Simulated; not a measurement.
**Field-gradient calculation of Na**

- system: Na (P6₃/mmc, 2 atoms in the cell)
- method: DFT, PBEsol, PAW with the program's default frozen-core files, scalar-relativistic, no spin polarisation

The structure derives from an entry of the Crystallography Open Database. It belongs to a series of runs on one base structure; here: zz strain of -3 %, PAW files. Figures and captions count atoms from 1; the log counts them from 0 in places.

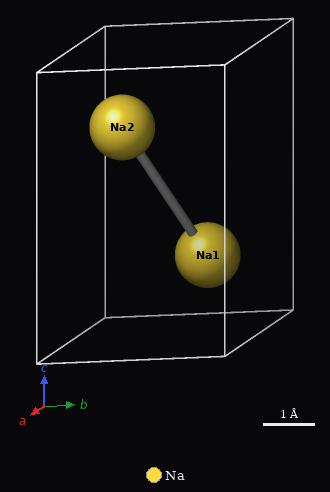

Figure 1. The input geometry (ball-and-stick view of the cell of the calculation, seen slightly off an axis; atoms are numbered from 1 in the order of the input). Near neighbours in the crystal (not all of them lie inside the picture): Na has 12 Na at 3.69 to 3.77 Å.

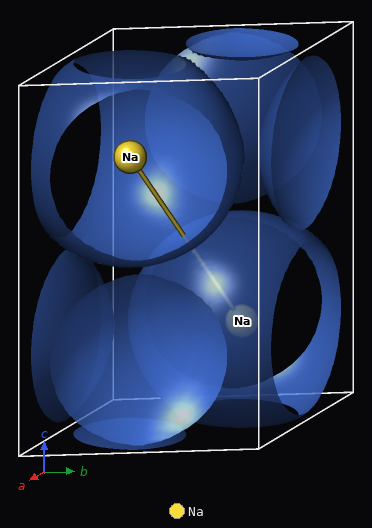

Figure 2. Isosurface of the ELF at 0.4 (blue), seen slightly off an axis. Only the valence region is drawn (cores and ρ < 0.01 e/Å³ removed). Sticks mark near contacts. The outline is the cell set on symmetry axes. The ELF exceeds this value in one network that runs through the whole crystal, counted in one cell of 2 atoms. Along the contacts the grid gives the following. Na–Na (3.69 Å): the ELF is about 0.45 at the midpoint (metallic bonding. Na–Na (3.77 Å): the ELF is about 0.45 at the midpoint, as expected for metallic bonding. The fields are those of the smooth PAW valence density.

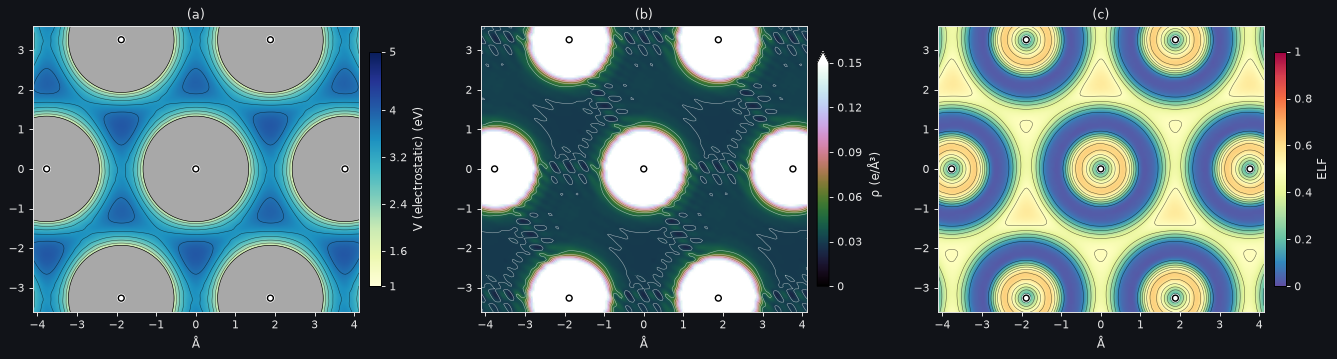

Figure 3. (a) electrostatic potential (local pseudopotential plus Hartree) felt by an electron; (b) valence electron density; (c) electron localisation function on the (001) plane of the conventional cell. Circles mark the nuclei in the plane (Na). Grey discs, where drawn, cover atomic cores. Atoms in the plane: Na. Na–Na (3.77 Å): ρ is about 0.02 e/Å³ halfway; the ELF is about 0.45 at the midpoint (metallic bonding. Away from the nuclei the density in this plane falls to 0.02 e/Å³ at its lowest. The ELF has a maximum of about 0.55 in the space between the atoms. The strong features right at Na lie inside the PAW spheres (semicore, d or f shells) and say nothing about bonding. Outside the cores the potential energy rises away from the atoms and is highest about 2.2 Å from the nearest atoms; outside the discs it spans about 2 eV, and its zero is arbitrary.

The input and output of the run follow.

The input:
```yaml
crystal:
  lattice:
    - [3.7670009976, 0.0, 0.0]
    - [-1.8835004988, 3.26231856, 0.0]
    - [0.0, 0.0, 5.96938]
  atoms:
    - { symbol: Na, position: [0.3333333333, 0.6666666667, 0.25] }
    - { symbol: Na, position: [0.6666666667, 0.3333333333, 0.75] }
kpoints:
  mp_grid: { grid: [13, 13, 7] }
scf:
  occupations: { method: fermi_dirac, width: 0.05 }
hamiltonian:
  xc: pbesol
  pseudopotentials: { kind: paw }
output:
  forces: true
  stress: true
  eigenvalues: true
  efg: { contact_densities: true }
  write_density: true
  write_potential: true
  elf: true
  volumetric_format: npy
```

Run as:
```bash
dft run input.yaml --threads 1 --pin off --max-ram 3072MiB --backend cpu --events-out ev --progress --plain --runs-dir out
```

What the program printed:
```
Engine: dft, x86_64-unknown-linux-gnu
Pseudopotentials: kind: paw
Pseudopotential: Na, paw, valence charge 9, recommended cutoff 420 eV (normal), Na.paw
Functional definition: PBEsol
  exchange = pbesol_x
  correlation = pbesol_c
Crystal: 2 atoms, lattice volume = 73.359 Å³
Basis set: ecut = 420 eV, 1423 PW (Γ), exchange–correlation on 54×54×80 points (8 copies of the dense FFT grid, shifted against one another)
Bands: 13, of which v1, the nominal top of the filled ones, is band 9 counted from 1 (8 counted from 0)
Symmetry: 24 space group operations
Space group: P63/mmc (ITA 194), of the structure as read, at distance tolerance 4.2e-5 Å
k-points: 84 of 1183
Non-local potential: Na, projectors of the file, l = 0: 3, l = 1: 2, l = 2: 1
PAW form: soft (Blöchl's): semilocal exchange-correlation on the pseudo side does not see the compensation charge
PAW frozen core: Na, regenerated for the run's functional, and the local potential with it (the file was generated under x = pbe(κ = 0.804, μ = 0.2195149727645171), c = pbe(β = 0.06672455060314922))
PAW one-centre angular grid: Na, 110 points (default); XC on 64 Gauss nodes
Initial density: superposition of atomic densities (neutral atoms: chi_scale 0, normalization atom), corrected by the library's trained network
Initial wavefunctions: pseudopotential atomic-orbital guess
Functional: x = pbesol(κ = 0.804, μ = 0.12345679012345678), c = pbesol(β = 0.046)
SCF iter   1: F=—  HF=-2951.740797 eV  |F-HF|=—  |Δ(HF+E_count)|=         —  Δρ=1.62e-3  dr2=8.88e-4  ethr=1.77e-3  ⟨swp⟩=4.2  Hψ=5511  notcnv=0
preconditioner: auto → Kerker (q_TF=auto, 2.159 Å⁻¹)  [metal: Δε(μ)=0.083 eV  Ē_g=4.837 eV  σ=0.050 eV  W_gap=0.39  n_scr=10 (ndim 8)  ℏωp=6.1 eV  f_vac=0.000  D(μ)=1.00/eV (n_scr^D=2)]
SCF iter   2: F=—  HF=-2951.739406 eV  |F-HF|=—  |Δ(HF+E_count)|=   1.39e-3  Δρ=6.26e-4  dr2=1.94e-4  ethr=4.93e-6  ⟨swp⟩=2.6  Hψ=2502  notcnv=0
SCF iter   3: F=—  HF=-2951.739371 eV  |F-HF|=—  |Δ(HF+E_count)|=   3.50e-5  Δρ=1.81e-4  dr2=2.47e-5  ethr=1.08e-6  ⟨swp⟩=2.0  Hψ=1764  notcnv=0
SCF iter   4: F=—  HF=-2951.739397 eV  |F-HF|=—  |Δ(HF+E_count)|=   2.57e-5  Δρ=2.38e-4  dr2=1.65e-5  ethr=1.37e-7  ⟨swp⟩=2.0  Hψ=1768  notcnv=0
SCF iter   5: F=—  HF=-2951.739381 eV  |F-HF|=—  |Δ(HF+E_count)|=   1.60e-5  Δρ=3.01e-5  dr2=2.63e-7  ethr=9.19e-8  ⟨swp⟩=2.0  Hψ=1764  notcnv=0
SCF iter   6: F=-2951.739380 eV  HF=-2951.739380 eV  |F-HF|=1.66e-9  |Δ(HF+E_count)|=   1.40e-7  Δρ=2.43e-6  dr2=4.76e-9  ethr=5.56e-10  ⟨swp⟩=8.0  Hψ=7260  notcnv=0
SCF 1 converged in 6 iterations: F = -2951.739380 eV  dr2 = 4.76e-9
  greatest PAW one-centre occupation: 0.999 electrons in one spin orbital (limit 2), on the Na atom at site 1 (counted from 0), in its partial waves of l = 0
SCF converged after 6 iterations
Free energy (F): -2951.739380 eV
Harris-Foulkes:  -2951.739380 eV  (|F-HF|=1.66e-9)
Internal energy: -2951.730943 eV  (E = F + TS)
E sigma→0 (E₀):  -2951.735162 eV
Entropy (-TS):   -0.008437 eV (-4.219 meV/atom)
Fermi energy:    1.753626 eV
--- Per-component energies (eV) ---
  E_band       = -479.242630
  E_kinetic    = 240.374390
  E_local      = -2880.120482  (includes V_loc(G=0)·N_el)
  E_nonlocal   = 231.733064
  E_hartree    = 1052.119290
  E_xc         = -75.302071
  E_vxc        = -97.331078  (∫ρ·V_xc dr)
  E_paw        = -506.904822  (= ΣΔE_a)
  E_vpaw       = -78.136852  (= ΣTr[D̂ρ^β])
  E_aug_tail   = -0.000043  (compensation charges beyond the density's cutoff)
  E_ewald      = -1013.739655
  E_core_change = 0.109388  (= ΣΔE_core)
  E_smearing   = -0.008437  (= −TS)
  E_closure    = 0.000000  (closes the sum)
  Σ components = -2951.739380   (vs F -2951.739380, Δ=0.00e0)
--- Forces (eV/Å), atoms counted from 1 ---
  atom   1  Na     0.00000000    -0.00000000     0.00000000
  atom   2  Na    -0.00000000     0.00000000     0.00000000
  max |Σ_I F_I| component: 0.00e0 eV/Å
--- Stress (GPa, compression-positive) ---
       -0.175947      -0.000000       0.000000
       -0.000000      -0.175947       0.000000
        0.000000       0.000000       0.186225
  P = ⅓ Tr σ = -0.0552 GPa (-0.552 kbar)
--- PAW observables at the nuclei: V_zz in 10²¹ V/m², potentials from the cell's mean, atoms counted from 1 ---
  atom   1  Na V_zz =    +0.019018   η = 0.0000   by run symmetry: allowed
            electrostatic potential = -971.288754 V   contact ρ = 5878.427563 e/Å³
  atom   2  Na V_zz =    +0.019018   η = 0.0000   by run symmetry: allowed
            electrostatic potential = -971.288754 V   contact ρ = 5878.427563 e/Å³
--- Band table (eV; the first three rows and the last of 84) ---
  k-point 0: bands = ["-50.9498", "-50.9476", "-23.0567", "-23.0227", "-23.0227", "-23.0170", "-23.0167", "-23.0167", "-1.5345", "2.4449", "2.9231", "11.5419", "11.5419"]
  k-point 1: bands = ["-50.9497", "-50.9477", "-23.0548", "-23.0224", "-23.0224", "-23.0189", "-23.0170", "-23.0170", "-1.4456", "1.5678", "3.9497", "11.6090", "11.6090"]
  k-point 2: bands = ["-50.9494", "-50.9480", "-23.0493", "-23.0245", "-23.0216", "-23.0216", "-23.0178", "-23.0178", "-1.1798", "0.6426", "5.3235", "10.2474", "11.8002"]
  k-point 83: bands = ["-50.9475", "-50.9474", "-23.0472", "-23.0469", "-23.0379", "-23.0353", "-23.0239", "-23.0233", "3.1540", "3.6148", "4.0748", "4.3346", "5.0698"]
```

File rho_z.tsv:
```
# z_ang	rho[e/angstrom^3]
# format = dft-planar-average/11
# lattice	3.767000998	0.000000000	0.000000000
# lattice	-1.883500499	3.262318560	0.000000000
# lattice	0.000000000	0.000000000	5.969380000
# sites	2
# site	11	0.000000000	2.174879040	1.492345000
# site	11	1.883500499	1.087439520	4.477035000
0.000000	3.046203e-2
0.149235	3.058849e-2
0.298469	3.148000e-2
0.447703	3.380301e-2
0.596938	4.072713e-2
0.746173	5.821417e-2
0.895407	1.147192e-1
1.044642	2.777510e-1
1.193876	5.553974e-1
1.343111	8.264925e-1
1.492345	9.385888e-1
1.641580	8.264925e-1
1.790814	5.553974e-1
1.940049	2.777510e-1
2.089283	1.147192e-1
2.238517	5.821417e-2
2.387752	4.072713e-2
2.536986	3.380301e-2
2.686221	3.148000e-2
2.835456	3.058849e-2
2.984690	3.046203e-2
3.133925	3.058849e-2
3.283159	3.148000e-2
3.432393	3.380301e-2
3.581628	4.072713e-2
3.730863	5.821417e-2
3.880097	1.147192e-1
4.029332	2.777510e-1
4.178566	5.553974e-1
4.327801	8.264925e-1
4.477035	9.385888e-1
4.626270	8.264925e-1
4.775504	5.553974e-1
4.924739	2.777510e-1
5.073973	1.147192e-1
5.223208	5.821417e-2
5.372442	4.072713e-2
5.521677	3.380301e-2
5.670911	3.148000e-2
5.820145	3.058849e-2
```

File v_z.tsv:
```
# z_ang	v_es[eV]	v_tot[eV]
# format = dft-planar-average/11
# xc	pbesol
# density_cutoff_ev	1680
# datasets	Na=:simpson_from_first_knot:soft:shift=-749619
# lattice	3.767000998	0.000000000	0.000000000
# lattice	-1.883500499	3.262318560	0.000000000
# lattice	0.000000000	0.000000000	5.969380000
# sites	2
# site	11	0.000000000	2.174879040	1.492345000
# site	11	1.883500499	1.087439520	4.477035000
0.000000	3.611918e0	-1.887200e0
0.149235	3.550754e0	-1.961893e0
0.298469	3.365542e0	-2.097545e0
0.447703	3.054063e0	-2.402651e0
0.596938	2.602060e0	-3.016143e0
0.746173	1.953654e0	-3.990519e0
0.895407	9.160765e-1	-5.509230e0
1.044642	-6.597253e-1	-7.584832e0
1.193876	-2.475133e0	-9.810148e0
1.343111	-3.911635e0	-1.150689e1
1.492345	-4.453392e0	-1.213884e1
1.641580	-3.911635e0	-1.150689e1
1.790814	-2.475133e0	-9.810148e0
1.940049	-6.597253e-1	-7.584832e0
2.089283	9.160765e-1	-5.509230e0
2.238517	1.953654e0	-3.990519e0
2.387752	2.602060e0	-3.016143e0
2.536986	3.054063e0	-2.402651e0
2.686221	3.365542e0	-2.097545e0
2.835456	3.550754e0	-1.961893e0
2.984690	3.611918e0	-1.887200e0
3.133925	3.550754e0	-1.961893e0
3.283159	3.365542e0	-2.097545e0
3.432393	3.054063e0	-2.402651e0
3.581628	2.602060e0	-3.016143e0
3.730863	1.953654e0	-3.990519e0
3.880097	9.160765e-1	-5.509230e0
4.029332	-6.597253e-1	-7.584832e0
4.178566	-2.475133e0	-9.810148e0
4.327801	-3.911635e0	-1.150689e1
4.477035	-4.453392e0	-1.213884e1
4.626270	-3.911635e0	-1.150689e1
4.775504	-2.475133e0	-9.810148e0
4.924739	-6.597253e-1	-7.584832e0
5.073973	9.160765e-1	-5.509230e0
5.223208	1.953654e0	-3.990519e0
5.372442	2.602060e0	-3.016143e0
5.521677	3.054063e0	-2.402651e0
5.670911	3.365542e0	-2.097545e0
5.820145	3.550754e0	-1.961893e0
```

Key numbers:

- outcome: converged
- space group (tolerance 0.01 Å): P6₃/mmc (194)
- electrons treated: 18
- free energy: −2951.7394 eV
- Fermi energy: 1.754 eV
- pressure: −0.06 GPa
- field gradient V_zz (10²¹ V/m²): Na 0.0190, Na 0.0190
- largest force (length of the vector): under 0.001 eV/Å
- hardware: 1 thread of Intel Xeon (Granite Rapids), 64 GiB of memory available, shared host
- wall time: 2.4 s
- peak memory: 0.41 GiB
